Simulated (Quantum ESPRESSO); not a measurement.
# BaTe: infrared lines

BaTe (space group Pm3̄m, No. 221), a = 4.124 Å. Zone-centre modes computed with LDA in Quantum ESPRESSO (a plane-wave cutoff of 544 eV and 6 × 6 × 6 k-points), at the computed lattice constants. Each line is drawn with a width of 4 cm⁻¹, chosen for the plot; the lines are those of transverse modes, and the longitudinal ones of polar modes lie higher.

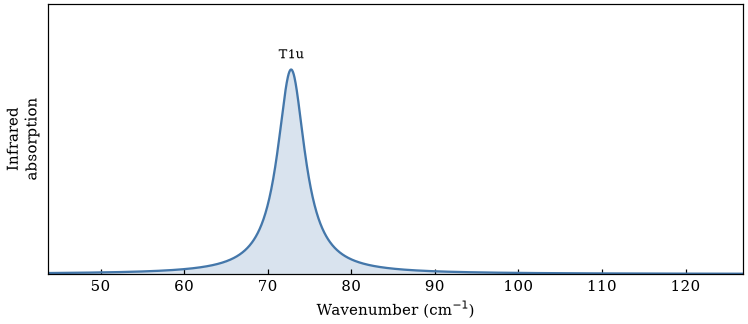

With two atoms in the primitive cell there are 3 optical modes. The two transverse ones lie at 72.8 cm⁻¹; the longitudinal one is lifted by its electric field.

This is not the usual form of BaTe, which has the space group Fm3̄m.

Measured cost of this study's runs, whether or not they are used above (LDA, BaTe, 2 atoms, k-mesh 6×6×6, cutoff 40 Ry), on shared hosts:

| program | run | hardware | wall time |
| --- | --- | --- | --- |
| Quantum ESPRESSO's pw.x | SCF | 4 MPI ranks of Intel Xeon Platinum 8488C (Sapphire Rapids) | 6.2 s |
| Quantum ESPRESSO's ph.x | phonons by linear response | 4 MPI ranks of Intel Xeon Platinum 8488C (Sapphire Rapids) | 38 s |
| Quantum ESPRESSO's dynmat.x | zone-centre modes, IR and Raman | 1 thread of Intel Xeon Platinum 8488C (Sapphire Rapids) | 0.77 s |

Each time is that of one step. Some steps read the files of earlier runs, which need not all be listed here.

[This study's Quantum ESPRESSO runs used version 7.5.]
